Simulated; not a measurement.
# How the magnetic order of EuIr₂ melts

EuIr₂ in the cubic space group Fd3̄m, with a = 7.634 Å. Classical Heisenberg spins (432 of them), simulated by Monte Carlo with exchange couplings computed with LDA with a Hubbard term (U − J = 6.0 eV on Eu, a chosen value on which the result depends).

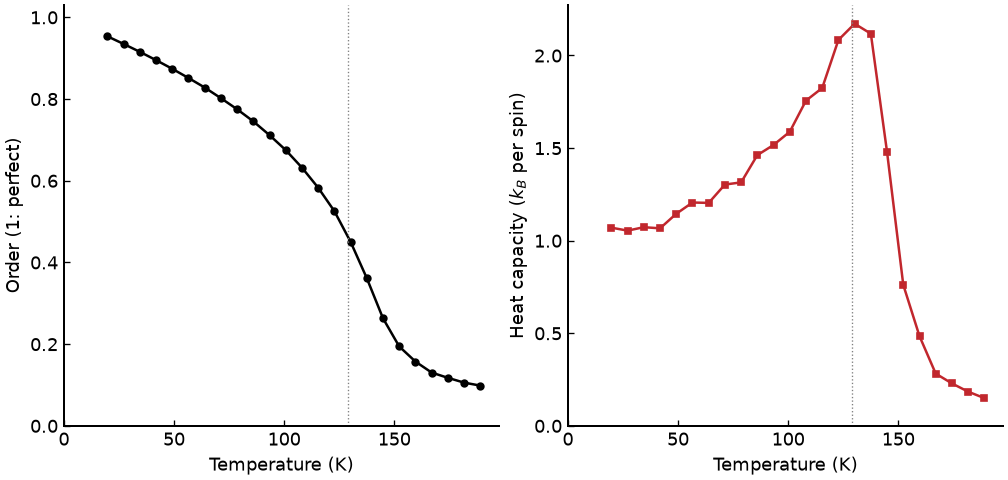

The heat capacity peaks near 129 K, where the ferromagnetic order breaks down. Mean-field theory with the same couplings puts the transition at 160 K, about 20 % higher, because it leaves out the fluctuations of neighbouring spins. Couplings and temperature belong to the order that was computed; the real material may order differently. Above the peak a little order remains because the simulated piece of crystal is finite, and the scatter of the points is statistical. Towards low temperature the heat capacity tends to one k_B per spin, not to zero: the spins are classical vectors.

Whether EuIr₂ takes this structure at room conditions isn't tested here.

Run time: 28 min on 4 threads of Arm Neoverse V2, shared host (SCF, exchange couplings and bands, from a saved state, LDA+U, spin-polarised, EuIr2, 6 atoms, k-mesh 8×8×8, cutoff 420 eV). The earlier runs whose files it reads are not counted.
